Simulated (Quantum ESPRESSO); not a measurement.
# The crystal structure of La₃Si₂

La₃Si₂ (space group P4/mbm, No. 127), a = 7.723 Å and c = 4.308 Å. This is the relaxed structure, by PBEsol with D3(BJ) dispersion in Quantum ESPRESSO.

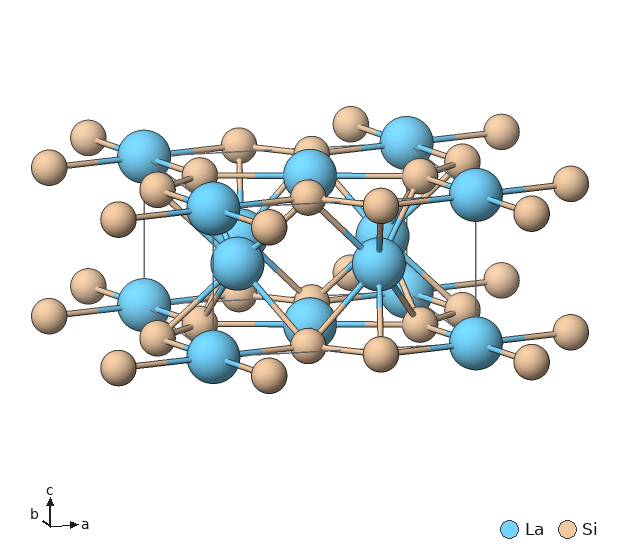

The frame is the conventional cell. Atoms beyond the cell are drawn where they complete the neighbours of those inside.

Of the 6 La atoms in the cell, 4 have six Si neighbours, 3.13–3.17 Å away. The other 2 have four Si neighbours, 3.13 Å away, in a flat square. Each Si is bound to eight La and one Si. Taken together, the bonds run through the whole crystal in three dimensions.

With 2 formula units in a cell of 257.0 Å³ the density is 6.11 g/cm³. Whether La₃Si₂ takes this structure at room conditions isn't tested here.

Measured cost: 23 min on 4 MPI ranks of Arm Neoverse V1, shared host (Quantum ESPRESSO's pw.x, cell relaxation, PBEsol+D3(BJ), La3Si2, 10 atoms, k-mesh 4×4×6, cutoff 612.3 eV).

[This study's Quantum ESPRESSO runs used version 7.5.]
